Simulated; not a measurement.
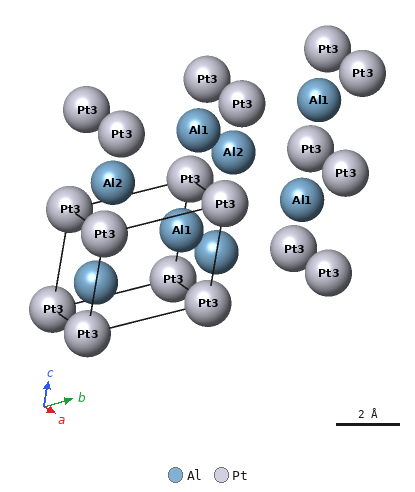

**Figure 1.** The structure (spheres-only view of the reduced cell, repeated 1 × 2 × 2, seen slightly off an axis; atoms are numbered from 1 in the order of the input). An atom can appear more than once, as a periodic image.

## Single-point calculation of Al2Pt

The run: single-point calculation of Al2Pt (3 atoms in the cell). Method and program: DFT PBE, scalar-relativistic, plane waves, PAW, no spin polarisation.

The structure derives from an entry of the Crystallography Open Database. It belongs to a series of runs on one base structure; here: band edges of the strained film's bulk. Figures and captions count atoms from 1; the log counts them from 0 in places.

**The input**
```yaml
crystal:
  lattice:
    - [4.2484227119, -2.2051e-06, 0.0056966012]
    - [-2.1242132655, 3.679245302, 0.0]
    - [2.1287574134, 1.2290386657, 3.4079072494]
  atoms:
    - { symbol: Al, position: [0.4974910016, 0.7487455008, 0.7546736624] }
    - { symbol: Al, position: [0.5025089984, 0.2512544992, 0.2453263376] }
    - { symbol: Pt, position: [0.0, 0.0, 0.0] }
basis:
  ecutwfc: 420
kpoints:
  mp_grid: { grid: [9, 9, 10] }
hamiltonian:
  xc: pbe
scf:
  occupations: { method: gaussian, width: 0.1 }
output:
  forces: true
  stress: true
  eigenvalues: true
  write_density: true
  write_potential: true
  elf: true
  volumetric_format: npy
```

Command:
```bash
dft run input.yaml --threads 2 --pin off --max-ram 6144MiB --backend cpu --events-out ev --progress --plain --runs-dir out
```

**Log**
```
Engine: dft, x86_64-unknown-linux-gnu
Pseudopotentials: kind: paw
Pseudopotential: Al, paw, valence charge 3, recommended cutoff 420 eV (normal), Al.paw
Pseudopotential: Pt, paw, valence charge 18, recommended cutoff 420 eV (normal), Pt.paw
Functional definition: PBE
  parameter kappa = 0.804
  parameter beta = 0.06672455060314922
  exchange = pbe_x(kappa = kappa, mu = beta*pi^2/3)
  correlation = pbe_c(beta = beta)
Crystal: 3 atoms, lattice volume = 53.209 Å³
Basis set: ecut = 420 eV, 1025 PW (Γ), exchange–correlation on 60×60×60 points (8 copies of the dense FFT grid, shifted against one another)
Bands: 16, of which v1, the nominal top of the filled ones, is band 12 counted from 1 (11 counted from 0)
Symmetry: 4 space group operations
Space group: C2/m (ITA 12), of the structure as read, at distance tolerance 3.8e-5 Å
k-points: 230 of 810
Non-local potential: Al, projectors of the file, l = 0: 2, l = 1: 2, l = 2: 1
Non-local potential: Pt, projectors of the file, l = 0: 3, l = 1: 2, l = 2: 2, l = 3: 1
PAW form: soft (Blöchl's): semilocal exchange-correlation on the pseudo side does not see the compensation charge
PAW one-centre angular grid: Al, 110 points (default); XC on 64 Gauss nodes
PAW one-centre angular grid: Pt, 590 points (default); XC on 64 Gauss nodes
Initial density: superposition of atomic densities (neutral atoms: chi_scale 0, normalization atom), corrected by the library's trained network
Initial wavefunctions: pseudopotential atomic-orbital guess
Functional: x = pbe(κ = 0.804, μ = 0.2195149727645171), c = pbe(β = 0.06672455060314922)
SCF iter   1: F=—  HF=-13600.672042 eV  |F-HF|=—  |Δ(HF+E_count)|=         —  Δρ=1.58e-3  dr2=5.90e-4  ethr=1.77e-3  ⟨swp⟩=5.2  Hψ=19137  notcnv=0
preconditioner: auto → Kerker (q_TF=auto, 2.389 Å⁻¹)  [metal: Δε(μ)=0.002 eV  Ē_g=8.107 eV  σ=0.100 eV  W_gap=0.01  n_scr=14 (ndim 8)  ℏωp=20.4 eV  f_vac=0.002  D(μ)=0.90/eV (n_scr^D=0)]
SCF iter   2: F=—  HF=-13600.672579 eV  |F-HF|=—  |Δ(HF+E_count)|=   5.38e-4  Δρ=8.53e-4  dr2=2.17e-4  ethr=2.46e-6  ⟨swp⟩=2.7  Hψ=8327  notcnv=0
SCF iter   3: F=—  HF=-13600.672694 eV  |F-HF|=—  |Δ(HF+E_count)|=   1.15e-4  Δρ=1.72e-4  dr2=1.54e-5  ethr=9.02e-7  ⟨swp⟩=2.0  Hψ=5423  notcnv=0
SCF iter   4: F=—  HF=-13600.672650 eV  |F-HF|=—  |Δ(HF+E_count)|=   4.40e-5  Δρ=6.48e-5  dr2=3.64e-6  ethr=6.44e-8  ⟨swp⟩=2.2  Hψ=5530  notcnv=0
SCF iter   5: F=—  HF=-13600.672649 eV  |F-HF|=—  |Δ(HF+E_count)|=   5.49e-7  Δρ=1.62e-5  dr2=2.20e-7  ethr=1.52e-8  ⟨swp⟩=2.4  Hψ=5449  notcnv=0
SCF iter   6: F=-13600.672649 eV  HF=-13600.672649 eV  |F-HF|=1.84e-8  |Δ(HF+E_count)|=   3.48e-8  Δρ=6.50e-6  dr2=2.52e-8  ethr=4.17e-10  ⟨swp⟩=8.8  Hψ=22357  notcnv=0
SCF 1 converged in 6 iterations: F = -13600.672649 eV  dr2 = 2.52e-8
  greatest PAW one-centre occupation: 1.000 electrons in one spin orbital (limit 2), on the Pt atom at site 2 (counted from 0), in its partial waves of l = 0
SCF converged after 6 iterations
Free energy (F): -13600.672649 eV
Harris-Foulkes:  -13600.672649 eV  (|F-HF|=1.84e-8)
Internal energy: -13600.668143 eV  (E = F + TS)
E sigma→0 (E₀):  -13600.670396 eV
Entropy (-TS):   -0.004506 eV (-1.502 meV/atom)
Fermi energy:    10.964975 eV
--- Per-component energies (eV) ---
  E_band       = -319.607288
  E_kinetic    = 685.182682
  E_local      = -2734.281944  (includes V_loc(G=0)·N_el)
  E_nonlocal   = 217.348720
  E_hartree    = 1085.719081
  E_xc         = -342.725618
  E_vxc        = -362.720532  (∫ρ·V_xc dr)
  E_paw        = -10388.539977  (= ΣΔE_a)
  E_vpaw       = -296.583250  (= ΣTr[D̂ρ^β])
  E_aug_tail   = 0.000192  (compensation charges beyond the density's cutoff)
  E_ewald      = -2123.371280
  E_smearing   = -0.004506  (= −TS)
  E_closure    = -0.000000  (closes the sum)
  Σ components = -13600.672649   (vs F -13600.672649, Δ=0.00e0)
--- Forces (eV/Å), atoms counted from 1 ---
  atom   1  Al    -0.00003909    -0.00002257     0.00005997
  atom   2  Al     0.00003909     0.00002257    -0.00005997
  atom   3  Pt     0.00000000     0.00000000     0.00000000
  max |Σ_I F_I| component: 6.78e-21 eV/Å
--- Stress (GPa, compression-positive) ---
       -2.370465       0.003581      -0.001210
        0.003581      -2.374600      -0.000699
       -0.001211      -0.000699       0.013092
  P = ⅓ Tr σ = -1.5773 GPa (-15.773 kbar)
--- Band table (eV; the first three rows and the last of 230) ---
  k-point 0: bands = ["-87.8496", "-42.0777", "-42.0775", "-42.0734", "0.9261", "6.0267", "6.0326", "6.0648", "7.3571", "7.3647", "13.6362", "14.6168", "14.6320", "14.9618", "16.0928", "16.1264"]
  k-point 1: bands = ["-87.8496", "-42.0777", "-42.0775", "-42.0737", "1.0638", "5.9785", "6.0736", "6.0791", "7.3402", "7.3471", "13.2946", "13.8607", "14.2311", "14.2458", "16.5145", "16.5404"]
  k-point 2: bands = ["-87.8496", "-42.0778", "-42.0776", "-42.0742", "1.4672", "5.7624", "6.1876", "6.1916", "7.3229", "7.3273", "11.2080", "13.4954", "13.5092", "14.2175", "16.3099", "16.3766"]
  k-point 229: bands = ["-87.8496", "-42.0793", "-42.0781", "-42.0740", "3.3180", "4.9169", "6.3238", "6.4360", "7.2413", "7.5758", "7.5859", "11.3099", "11.8642", "14.6082", "16.1053", "16.5911"]
```

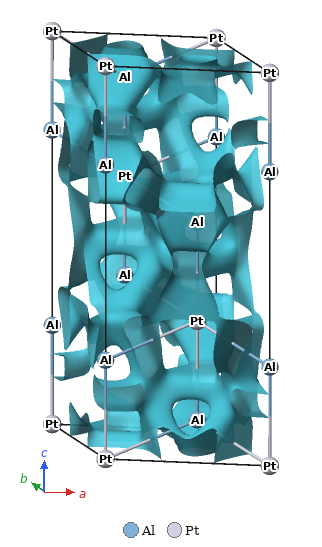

**Figure 2.** Isosurface of the ELF at 0.45 (cyan), seen slightly off an axis. Core shells and regions of very low density are left out. Sticks mark near contacts. The outline is the cell set on symmetry axes. Profiles from the grid: Al–Pt (2.57 Å): the ELF is about 0.50 at the midpoint; no localised pair between them. The fields are those of the smooth PAW valence density.

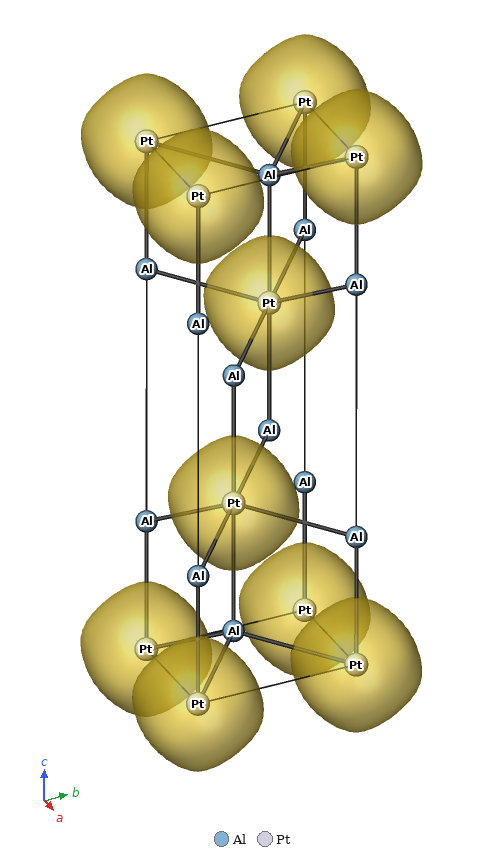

**Figure 3.** Isosurface of the valence electron density at 0.4 e/Å³ (yellow), seen slightly off an axis. Sticks mark near contacts. The outline is the cell set on symmetry axes. At this value the density breaks into separate islands; it holds about 65 % of the electrons treated as valence (semicore included). It is pinched off along the Al–Pt (2.57 Å) contacts. On the grid the lowest density along these lines, outside the cores, is 0.3 e/Å³ (Al–Pt, 2.57 Å).

**Summary**

- outcome: converged
- space group (tolerance 0.01 Å): R-3m (166)
- electrons treated: 24
- free energy: −13600.6726 eV
- Fermi energy: 10.965 eV
- gap on the k-point mesh: none (metallic)
- pressure: −1.58 GPa
- largest force (length of the vector): under 0.001 eV/Å
- hardware: 2 threads of AMD EPYC (Zen 5), 16 GiB of memory available, shared host
- wall time: 2 s (CPU time 3.9 s)
- peak memory: 0.49 GiB

**Notes**

Spin–orbit coupling is left out, which matters for Pt.
